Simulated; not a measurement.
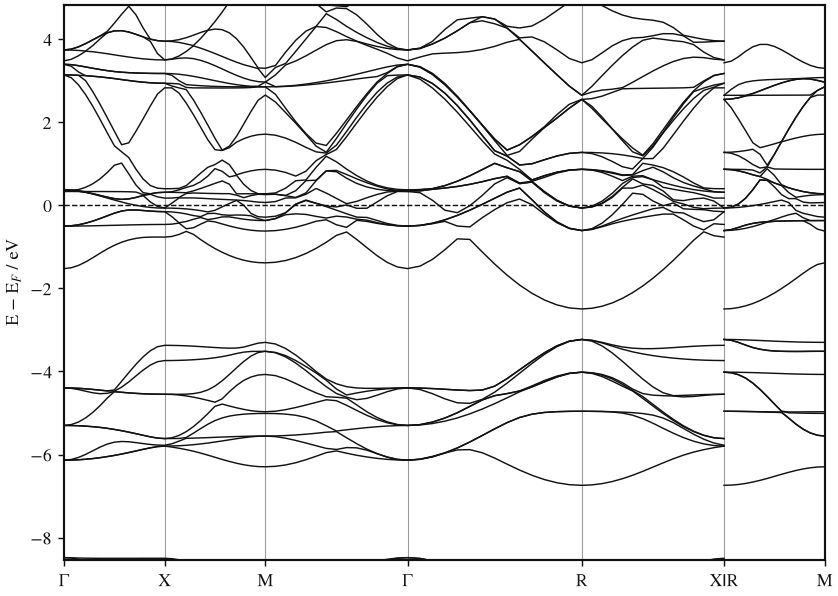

Write a caption that states what the plot shows.

Band structure of HfPb₃I₃, space group Pm-3m, 7 atoms in the cell. Computed with an electronic-structure code: DFT PBE, scalar-relativistic, plane waves, PAW, no spin polarisation, 6×6×6 k mesh. Energies are counted from the Fermi level.

A metal: bands cross the Fermi level along this path. Bands cross the Fermi level on every line of the path. At Γ the nearest levels lie 0.50 eV below and 0.33 eV above the Fermi level.

The structure is an invented one, so it need not be a known or stable phase. Spin-orbit coupling is left out, which matters for Pb and Hf.

Time and hardware: the PBE single point behind this (7 atoms in its input) needed 3 min of wall time on one thread of Arm Neoverse V1, with a peak memory of 1.2 GiB. The host was shared with other jobs. The program was a development build.
